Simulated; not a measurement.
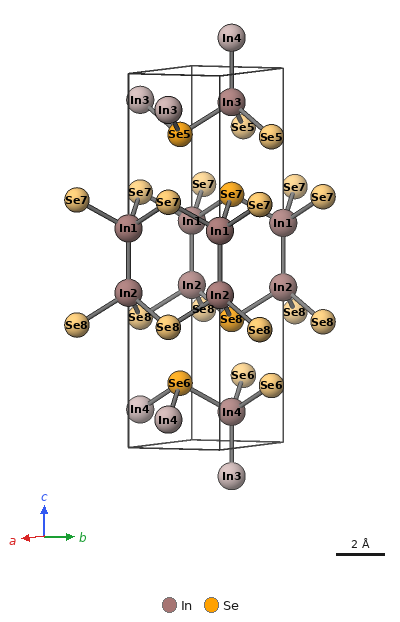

Fig. 1: The structure as given in the input (ball-and-stick view of the cell of the calculation, seen at an oblique angle; neighbours outside the cell are drawn fainter; atoms are numbered from 1 in the order of the input). Near neighbours in the crystal (not all of them lie inside the picture): In has 1 In at 2.71 Å and 3 Se at 2.60 Å; Se has 3 In at 2.60 Å.

# Geometry relaxation, with input and output: InSe

System: InSe (8 atoms in the cell).
Method: DFT LDA+D3(BJ), scalar-relativistic, plane waves, PAW, PAW set soft_1, no spin polarisation.

The structure derives from a Materials Project entry. Figures and captions count atoms from 1; the log counts them from 0 in places.

What the program printed
```
Warning: [file] the record states the generating functional pbe (its physics header spells it `PBE`), which answers neither for hamiltonian.xc's functional nor for the lda family's — results may be inconsistent (PPs are generated against a specific XC)
Warning: [file] the record states the generating functional pbe (its physics header spells it `PBE`), which answers neither for hamiltonian.xc's functional nor for the lda family's — results may be inconsistent (PPs are generated against a specific XC)
Warning: the engine holds no damping parameters fitted to this dispersion correction and functional, so the run takes those fitted to pbe (hamiltonian.dispersion, under Limitations)
Engine: dft, aarch64-unknown-linux-gnu
Pseudopotentials: kind: paw
Pseudopotential: In, paw, valence charge 13, recommended cutoff 420 eV (normal), [file]
Pseudopotential: Se, paw, valence charge 16, recommended cutoff 420 eV (normal), [file]
Functional definition: SPW92
  exchange = slater_x
  correlation = pw_c
Crystal: 8 atoms, lattice volume = 209.548 Å³
Basis set: ecut = 420 eV, 4157 PW (Γ)
Bands: 70, of which v1, the nominal top of the filled ones, is band 58 counted from 1 (57 counted from 0)
Symmetry: 12 space group operations
Space group: P-6m2 (ITA 187), of the structure as read, at distance tolerance 5.9e-5 Å
k-points: 57 of 576 (time reversal used)
Non-local potential: In, projectors of the file, l = 0: 2, l = 1: 2, l = 2: 2, l = 3: 1
Non-local potential: Se, projectors of the file, l = 0: 2, l = 1: 2, l = 2: 3, l = 3: 1
PAW form: soft (Blöchl's): semilocal exchange-correlation on the pseudo side does not see the compensation charge
PAW frozen core: In, regenerated for the run's functional, and the local potential with it (the file was generated under x = pbe(κ = 0.804, μ = 0.2195149727645171), c = pbe(β = 0.06672455060314922))
PAW frozen core: Se, regenerated for the run's functional, and the local potential with it (the file was generated under x = pbe(κ = 0.804, μ = 0.2195149727645171), c = pbe(β = 0.06672455060314922))
PAW one-centre angular grid: In, 590 points (default); XC on 64 Gauss nodes
PAW one-centre angular grid: Se, 590 points (default); XC on 64 Gauss nodes
Initial density: superposition of atomic densities (chi_scale 0.1, normalization cell, long waves kept (reshape's long-wave potential 0.60 eV rms))
Initial wavefunctions: pseudopotential atomic-orbital guess
Functional: x = slater, c = lda
SCF iter   1: F=—  HF=-43374.098235 eV  |F-HF|=—  |Δ(HF+E_count)|=         —  Δρ=5.19e-2  dr2=3.16e1  ethr=3.10e-3  ⟨swp⟩=6.0  Hψ=15827  notcnv=0  defer=14
preconditioner: auto → Resta (q_TF=auto, 2.472 Å⁻¹)  ε∞=3.3  [insulator: Δε(μ)=0.020 eV  Ē_g=14.742 eV  σ=0.010 eV  W_gap=0.85  n_scr=66 (ndim 8)  ℏωp=22.4 eV  f_vac=0.007  D(μ)=0.14/eV (n_scr^D=0)  ε∞_Penn≈3.3]
SCF iter   2: F=—  HF=-43368.804552 eV  |F-HF|=—  |Δ(HF+E_count)|=    5.29e0  Δρ=1.81e-2  dr2=1.52e0  ethr=3.10e-3  ⟨swp⟩=3.3  Hψ=7353  notcnv=0  defer=420
SCF iter   3: F=—  HF=-43368.405476 eV  |F-HF|=—  |Δ(HF+E_count)|=   3.99e-1  Δρ=6.89e-3  dr2=1.05e-1  ethr=1.31e-3  ⟨swp⟩=2.5  Hψ=5017  notcnv=0  defer=427
SCF iter   4: F=—  HF=-43368.371391 eV  |F-HF|=—  |Δ(HF+E_count)|=   3.41e-2  Δρ=1.19e-3  dr2=8.20e-3  ethr=9.02e-5  ⟨swp⟩=3.0  Hψ=7323  notcnv=0  defer=427
SCF iter   5: F=—  HF=-43368.367586 eV  |F-HF|=—  |Δ(HF+E_count)|=   3.80e-3  Δρ=5.74e-4  dr2=1.57e-3  ethr=7.07e-6  ⟨swp⟩=2.1  Hψ=7132  notcnv=0  defer=427
SCF iter   6: F=—  HF=-43368.367485 eV  |F-HF|=—  |Δ(HF+E_count)|=   1.01e-4  Δρ=1.30e-4  dr2=7.17e-5  ethr=1.35e-6  ⟨swp⟩=2.0  Hψ=4570  notcnv=0  defer=427
SCF iter   7: F=—  HF=-43368.367562 eV  |F-HF|=—  |Δ(HF+E_count)|=   7.63e-5  Δρ=4.11e-5  dr2=3.52e-6  ethr=6.19e-8  ⟨swp⟩=2.0  Hψ=7240  notcnv=0  defer=427
SCF iter   8: F=—  HF=-43368.367561 eV  |F-HF|=—  |Δ(HF+E_count)|=   6.54e-7  Δρ=1.18e-5  dr2=6.09e-7  ethr=3.03e-9  ⟨swp⟩=2.0  Hψ=6421  notcnv=0  defer=427
SCF iter   9: F=-43368.367561 eV  HF=-43368.367561 eV  |F-HF|=2.60e-8  |Δ(HF+E_count)|=   2.02e-7  Δρ=3.11e-6  dr2=3.72e-8  ethr=8.62e-11  ⟨swp⟩=13.9  Hψ=32026  notcnv=0
SCF 1 converged in 9 iterations: F = -43368.367561 eV  dr2 = 3.72e-8
  greatest PAW one-centre occupation: 1.000 electrons in one spin orbital (limit 2), on the Se atom at site 7 (counted from 0), in its partial waves of l = 2
relax step   1: F+E_penalty+E_count = -43368.36756082 eV  Δ(F+E_penalty+E_count) = +0.000e0 eV  max|allowed force component| = 8.745e-4 eV/Å  Δτ_max = 0.0000 Å  P = +0.000 GPa  Ω = 209.548 Å³  (9 SCF iters, dr2 threshold 1.00e-7 eV, accepted)
Initial density: handed on by an earlier stage of this run
Initial wavefunctions: pseudopotential atomic-orbital guess (no wavefunctions were taken with the density)
iter 1 solved again at ethr=2.43e-8 eV; its pass at ethr=3.10e-3 eV (dr2=2.81e-5 eV) is discarded
SCF iter   1: F=—  HF=-43368.367487 eV  |F-HF|=—  |Δ(HF+E_count)|=         —  Δρ=3.10e-6  dr2=3.69e-8  ethr=2.43e-8  ⟨swp⟩=3.5  Hψ=28453  notcnv=0
preconditioner: auto → Resta (q_TF=auto, 2.472 Å⁻¹)  ε∞=3.5  [insulator: Δε(μ)=0.291 eV  Ē_g=14.113 eV  σ=0.010 eV  W_gap=1.00  n_scr=66 (ndim 8)  ℏωp=22.4 eV  f_vac=0.041  D(μ)=0.00/eV (n_scr^D=0)  ε∞_Penn≈3.5]
SCF iter   2: F=—  HF=-43368.367561 eV  |F-HF|=—  |Δ(HF+E_count)|=   7.34e-5  Δρ=1.80e-6  dr2=8.77e-9  ethr=3.18e-11  ⟨swp⟩=2.0  Hψ=7290  notcnv=0
SCF iter   3: F=—  HF=-43368.367561 eV  |F-HF|=—  |Δ(HF+E_count)|=   1.88e-9  Δρ=9.94e-7  dr2=3.16e-9  ethr=7.56e-12  ⟨swp⟩=1.0  Hψ=3990  notcnv=0
SCF iter   4: F=—  HF=-43368.367561 eV  |F-HF|=—  |Δ(HF+E_count)|=   1.15e-9  Δρ=2.42e-7  dr2=3.08e-10  ethr=2.72e-12  ⟨swp⟩=2.0  Hψ=4614  notcnv=0
SCF iter   5: F=-43368.367561 eV  HF=-43368.367561 eV  |F-HF|=0.00e0  |Δ(HF+E_count)|=  7.28e-12  Δρ=9.11e-8  dr2=2.36e-11  ethr=1.00e-12  ⟨swp⟩=6.0  Hψ=18217  notcnv=0
SCF 2 converged in 5 iterations: F = -43368.367561 eV  dr2 = 2.36e-11
relax step   2: F+E_penalty+E_count = -43368.36756085 eV  Δ(F+E_penalty+E_count) = -2.290e-8 eV  max|allowed force component| = 9.148e-4 eV/Å  Δτ_max = 0.0000 Å  P = +0.000 GPa  Ω = 209.548 Å³  stress off target by 1.95e-2 GPa  SCF on the basis re-selected at this cell (its energy is not comparable with the rows above)  (5 SCF iters)
```

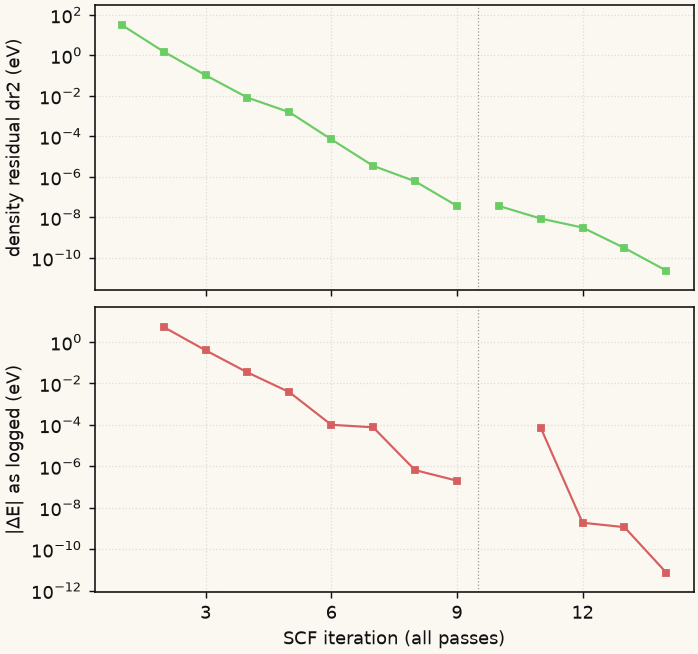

Fig. 2: Convergence of the self-consistent field: density residual dr2 and size of the energy change against the SCF iteration. The dotted lines part the SCF passes of the relaxation: geometry steps, rejected trials and re-solves on a re-selected basis. The passes take 9 and 5 iterations.

```
basis re-selected at this cell: Δ(F+E_penalty+E_count) = -2.290e-8 eV, ΔP = -0.000 GPa vs the last step (what re-selecting the basis moved, of the pressure what is left beyond the Pulay correction that the steps carried, after the strain that the cell walked since its last selection, with what the two solves' SCF thresholds leave and, on support functions, any second-order correction that the steps lacked; it is no measure of the basis error at this ecutwfc). This SCF's stress stands 1.95e-2 GPa from its target on what of the cell is left free (relax.cell.stress_tol is 5.00e-2 GPa) and its largest allowed force component is 9.15e-4 eV/Å (relax.f_tol is 5.00e-3 eV/Å): within both
SCF converged after 5 iterations
Free energy (F): -43368.367561 eV
Harris-Foulkes:  -43368.367561 eV  (|F-HF|=0.00e0)
Internal energy: -43368.367561 eV  (E = F + TS)
E sigma→0 (E₀):  -43368.367561 eV
Fermi energy:    8.542244 eV
--- Per-component energies (eV) ---
  E_band       = -1732.480388
  E_kinetic    = 1329.598879
  E_local      = -15714.930708  (includes V_loc(G=0)·N_el)
  E_nonlocal   = -80.272324
  E_hartree    = 7676.860053
  E_xc         = -909.882038
  E_vxc        = -727.943421  (∫ρ·V_xc dr)
  E_paw        = -24460.898387  (= ΣΔE_a)
  E_vpaw       = -1892.651682  (= ΣTr[D̂ρ^β])
  E_aug_tail   = -0.001143  (compensation charges beyond the density's cutoff)
  E_ewald      = -11216.137366
  E_disp       = -2.712104  (pairwise vdW)
  E_core_change = 10.007578  (= ΣΔE_core)
  E_smearing   = -0.000000  (= −TS)
  E_closure    = -0.000000  (closes the sum)
  Σ components = -43368.367561   (vs F -43368.367561, Δ=0.00e0)
--- Forces (eV/Å), atoms counted from 1 ---
  atom   1  In     0.00000000     0.00000000    -0.00091477
  atom   2  In     0.00000000     0.00000000     0.00091477
  atom   3  In     0.00000000     0.00000000    -0.00017541
  atom   4  In     0.00000000     0.00000000     0.00017541
  atom   5  Se     0.00000000     0.00000000     0.00072982
  atom   6  Se     0.00000000     0.00000000    -0.00072982
  atom   7  Se     0.00000000     0.00000000    -0.00004705
  atom   8  Se     0.00000000     0.00000000     0.00004705
  max |Σ_I F_I| component: 1.66e-17 eV/Å
--- Stress (GPa, compression-positive) ---
        0.010236      -0.000000       0.000000
       -0.000000       0.010236      -0.000000
        0.000000      -0.000000      -0.019535
  P = ⅓ Tr σ = 0.0003 GPa (0.003 kbar)
--- Band table (eV; the first three rows and the last of 57) ---
  k-point 0: bands = ["-39.4959", "-39.4959", "-39.4959", "-39.4959", "-39.4762", "-39.4762", "-39.4762", "-39.4762", "-39.4726", "-39.4726", "-39.4726", "-39.4726", "-39.4683", "-39.4683", "-39.4508", "-39.4508", "-39.4508", "-39.4508", "-39.4422", "-39.4422", "-6.6680", "-6.6328", "-6.4263", "-6.4263", "-6.3896", "-6.3896", "-6.3114", "-6.3114", "-6.3059", "-6.3059", "-6.2751", "-6.2751", "-6.2689", "-6.2689", "-6.1666", "-6.0925", "-6.0919", "-6.0919", "-6.0539", "-6.0539", "-5.8391", "-5.5920", "-5.2400", "-5.0175", "1.3722", "2.0042", "3.4386", "4.8873", "6.3914", "6.7521", "6.7521", "6.8284", "6.8284", "7.1480", "7.1480", "7.2411", "7.2411", "8.3942", "8.6876", "10.4434", "10.4765", "10.5967", "12.4990", "12.4990", "12.6740", "12.6740", "13.1686", "13.7597", "13.7597", "14.0171"]
  k-point 1: bands = ["-39.4959", "-39.4959", "-39.4959", "-39.4959", "-39.4762", "-39.4762", "-39.4762", "-39.4762", "-39.4726", "-39.4726", "-39.4726", "-39.4726", "-39.4683", "-39.4683", "-39.4508", "-39.4508", "-39.4508", "-39.4508", "-39.4422", "-39.4422", "-6.6680", "-6.6328", "-6.4263", "-6.4263", "-6.3896", "-6.3896", "-6.3114", "-6.3114", "-6.3059", "-6.3059", "-6.2751", "-6.2751", "-6.2689", "-6.2689", "-6.1598", "-6.1065", "-6.0919", "-6.0919", "-6.0539", "-6.0539", "-5.8060", "-5.6379", "-5.1950", "-5.0427", "1.4400", "1.8713", "3.6487", "4.6196", "6.6776", "6.7612", "6.7612", "6.8150", "6.8150", "7.1638", "7.1638", "7.2295", "7.2295", "7.8849", "9.1670", "10.1777", "10.5660", "10.6116", "12.5200", "12.5200", "12.6466", "12.6466", "13.3182", "13.7979", "13.7979", "13.9824"]
  k-point 2: bands = ["-39.4959", "-39.4959", "-39.4959", "-39.4959", "-39.4762", "-39.4762", "-39.4762", "-39.4762", "-39.4726", "-39.4726", "-39.4726", "-39.4726", "-39.4683", "-39.4683", "-39.4508", "-39.4508", "-39.4508", "-39.4508", "-39.4422", "-39.4422", "-6.6680", "-6.6328", "-6.4263", "-6.4263", "-6.3896", "-6.3896", "-6.3114", "-6.3114", "-6.3059", "-6.3059", "-6.2751", "-6.2751", "-6.2689", "-6.2689", "-6.1476", "-6.1252", "-6.0919", "-6.0919", "-6.0539", "-6.0539", "-5.7305", "-5.7237", "-5.1145", "-5.1067", "1.6122", "1.6437", "4.1098", "4.1180", "6.7812", "6.7812", "6.7909", "6.7909", "7.1931", "7.1931", "7.2043", "7.2043", "7.2213", "7.2833", "9.6386", "9.8045", "10.5815", "10.6255", "12.5594", "12.5594", "12.6010", "12.6010", "13.6076", "13.7680", "13.8672", "13.8672"]
  k-point 56: bands = ["-39.4956", "-39.4956", "-39.4956", "-39.4956", "-39.4762", "-39.4762", "-39.4762", "-39.4762", "-39.4724", "-39.4724", "-39.4723", "-39.4723", "-39.4680", "-39.4680", "-39.4508", "-39.4508", "-39.4508", "-39.4508", "-39.4420", "-39.4420", "-6.8356", "-6.8046", "-6.7230", "-6.6937", "-6.5925", "-6.5556", "-6.4594", "-6.4224", "-6.3081", "-6.2712", "-6.2534", "-6.2370", "-6.2164", "-6.2002", "-6.1408", "-6.1293", "-6.1033", "-6.0915", "-5.8983", "-5.8592", "-3.9561", "-3.9342", "-3.8638", "-3.8412", "1.6746", "1.7113", "2.3934", "2.4472", "3.8493", "4.0286", "4.0841", "4.2986", "5.3673", "5.4809", "5.7053", "6.0218", "6.2338", "6.8168", "9.5311", "10.0465", "10.5753", "11.0537", "11.2114", "11.8564", "12.1962", "13.0186", "14.0962", "14.2433", "14.9345", "15.0359"]
--- Relaxed structure (1 steps of the walk, 1 accepted, 1 SCFs on fresh bases) ---
  F+E_penalty+E_count = -43368.36756085 eV   max|allowed force component| = 9.148e-4 eV/Å   (the final SCF, on the basis selected at the relaxed cell)
  cell:  # Å, volume = 209.5475 Å³
    - [3.918878426181536, 0.0, 0.0]
    - [-1.959439213090768, 3.3938482714159903, 0.0]
    - [0.0, 0.0, 15.755358812]
  atoms:
    - { symbol: In, position: [-1.8503717076008884e-17, -3.238150488543893e-17, 0.5860048885000001] }
    - { symbol: In, position: [-1.8503717076008884e-17, -3.238150488543893e-17, 0.4139951115000001] }
    - { symbol: In, position: [0.33333333333333337, 0.6666666666666667, 0.9139700796000001] }
    - { symbol: In, position: [0.33333333333333337, 0.6666666666666667, 0.08602992040000002] }
    - { symbol: Se, position: [0.6666666666666667, 0.33333333333333337, 0.8324872343000002] }
    - { symbol: Se, position: [0.6666666666666667, 0.33333333333333337, 0.16751276570000004] }
    - { symbol: Se, position: [0.33333333333333337, 0.6666666666666667, 0.6672166591] }
    - { symbol: Se, position: [0.33333333333333337, 0.6666666666666667, 0.33278334090000006] }
```

Trajectory as extended XYZ (Å, eV, eV/Å), 2 frames, from step=1 to step=2
```
8
Lattice="3.9189 0.0000 0.0000 -1.9594 3.3938 0.0000 0.0000 0.0000 15.7554" Properties=species:S:1:pos:R:3:forces:R:3 step=1 energy=-43368.36756 pressure_GPa=0.00
In    0.0000    0.0000    9.2327    0.0000   0.0000  -0.0009
In    0.0000    0.0000    6.5226    0.0000   0.0000   0.0009
In    0.0000    2.2626   14.3999    0.0000   0.0000  -0.0002
In    0.0000    2.2626    1.3554    0.0000   0.0000   0.0002
Se    1.9594    1.1313   13.1161    0.0000   0.0000   0.0007
Se    1.9594    1.1313    2.6392    0.0000   0.0000  -0.0007
Se    0.0000    2.2626   10.5122    0.0000   0.0000   0.0000
Se    0.0000    2.2626    5.2431    0.0000   0.0000   0.0000
8
Lattice="3.9189 0.0000 0.0000 -1.9594 3.3938 0.0000 0.0000 0.0000 15.7554" Properties=species:S:1:pos:R:3:forces:R:3 step=2 energy=-43368.36756 pressure_GPa=0.00
In    0.0000    0.0000    9.2327    0.0000   0.0000  -0.0009
In    0.0000    0.0000    6.5226    0.0000   0.0000   0.0009
In    0.0000    2.2626   14.3999    0.0000   0.0000  -0.0002
In    0.0000    2.2626    1.3554    0.0000   0.0000   0.0002
Se    1.9594    1.1313   13.1161    0.0000   0.0000   0.0007
Se    1.9594    1.1313    2.6392    0.0000   0.0000  -0.0007
Se    0.0000    2.2626   10.5122    0.0000   0.0000   0.0000
Se    0.0000    2.2626    5.2431    0.0000   0.0000   0.0000
```

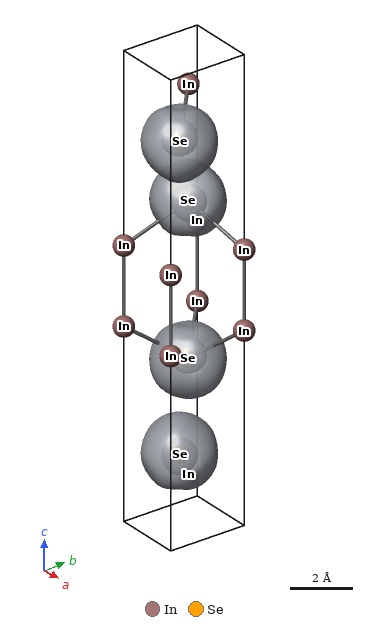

Fig. 3: Isosurface of the ELF at 0.65 (grey), seen slightly off an axis. Only the valence region is drawn (cores and ρ < 0.01 e/Å³ removed). Sticks mark near contacts. The outline is the cell set on symmetry axes. Along the contacts the grid gives the following. In–Se (2.60 Å): the ELF is about 0.50 at the midpoint. In–In (2.71 Å): the ELF is about 0.50 at the midpoint. The fields are those of the smooth PAW valence density.

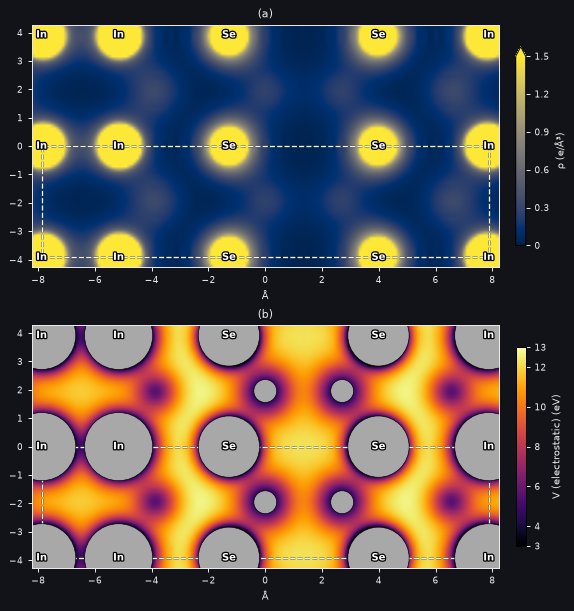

Fig. 4: (a) valence charge density (pseudo); (b) electrostatic potential (local pseudopotential plus Hartree) felt by an electron on the (11̄0) plane of the conventional cell. Grey discs, where drawn, cover atomic cores. The section cuts through In and Se sites. In–In (2.71 Å): ρ at the midpoint is about 0.39 e/Å³. Away from the nuclei the density in this plane falls to 0.02 e/Å³ at its lowest. Outside the cores the potential energy rises away from the atoms and is highest about 2.0 Å from the nearest atoms; outside the discs it spans about 9 eV, and its zero is arbitrary.

The run was set up as follows.

The input
```yaml
crystal:
  lattice:
    - [3.9188784262, 0.0, 0.0]
    - [-1.9594392131, 3.3938482714, 0.0]
    - [0.0, 0.0, 15.755358812]
  atoms:
    - { symbol: In, position: [0.0, 0.0, 0.5860048885] }
    - { symbol: In, position: [0.0, 0.0, 0.4139951115] }
    - { symbol: In, position: [0.3333333333, 0.6666666667, 0.9139700796] }
    - { symbol: In, position: [0.3333333333, 0.6666666667, 0.0860299204] }
    - { symbol: Se, position: [0.6666666667, 0.3333333333, 0.8324872343] }
    - { symbol: Se, position: [0.6666666667, 0.3333333333, 0.1675127657] }
    - { symbol: Se, position: [0.3333333333, 0.6666666667, 0.6672166591] }
    - { symbol: Se, position: [0.3333333333, 0.6666666667, 0.3327833409] }
basis:
  ecutwfc: 420
kpoints:
  mp_grid: { grid: [12, 12, 4] }
hamiltonian:
  xc: lda
  pseudopotentials: { kind: paw, paw: { folder: soft_1 } }
  dispersion: d3bj
scf:
  occupations: { method: gaussian, width: 0.01 }
output:
  forces: true
  stress: true
  eigenvalues: true
  write_density: true
  write_potential: true
  elf: true
  volumetric_format: npy
relax:
  adjacent_minimum: "off"
  f_tol: 0.005
  max_steps: 80
  cell: { stress_tol: 0.05 }
```

Launch command:
```bash
dft run input.yaml --threads 4 --pin off --max-ram 8192MiB --backend cpu --events-out ev --progress --plain --runs-dir out
```

Results in brief

```csv
quantity,value
outcome,converged
space group (tolerance 0.01 Å),P-6m2 (187)
electrons treated,116
free energy,−43368.3676 eV
Fermi energy,8.542 eV
gap on the k-point mesh,0.29 eV
pressure,0.00 GPa
final volume,209.55 Å³
largest force (length of the vector) at the end,0.001 eV/Å
final cell,"a = 3.919 Å, b = 3.919 Å, c = 15.755 Å, α = 90.00°, β = 90.00°, γ = 120.00°"
hardware,"4 threads of Arm Neoverse V1, 24 GiB of memory available, shared host"
wall time,54 s (CPU time 3.5 min)
peak memory,0.96 GiB
```

Notes

Notes on the run: the PAW datasets were made with another functional; the dispersion correction has no parameters fitted for this combination and takes those fitted for PBE.
